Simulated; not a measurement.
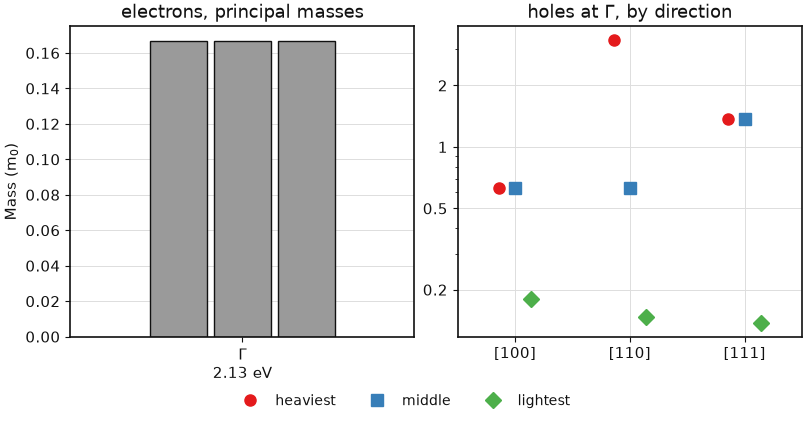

Effective masses at the band extrema of zincblende ZnS, space group F-43m (No. 216), 2 atoms in the primitive cell, in a cell relaxed beforehand (cubic a = 5.297 Å), in units of the free-electron mass, from finite differences of the levels. Left, the three principal masses of each conduction valley, with its energy above the valence top; right, the masses of the bands that meet at the valence top.

Method: LDA, all-electron LAPW, no spin polarisation, no spin-orbit coupling, 8×8×8 k mesh, fixed occupations.

Question: What are the masses of the lowest valley?

Answer: It lies at Γ, 2.13 eV above the valence top, and is isotropic with m* = 0.167.

Question: How do the hole masses depend on direction?

Answer: Along [100] 0.63, 0.63 and 0.181; along [110] 3.33, 0.63 and 0.147; along [111] 1.37, 1.37 and 0.138.

LDA, GGA and most meta-GGA functionals understate gaps. Without spin-orbit coupling the bands that meet at the top aren't the heavy and light holes of experiment. An understated gap makes light masses too light.

Time and hardware: a run of the calculation behind this (2 atoms in its input) took 6.2 s of wall time on one thread of Intel Xeon Platinum 8488C (Sapphire Rapids), with a peak memory of 0.31 GiB. The host was shared, so the time is rough. The program was a development build.
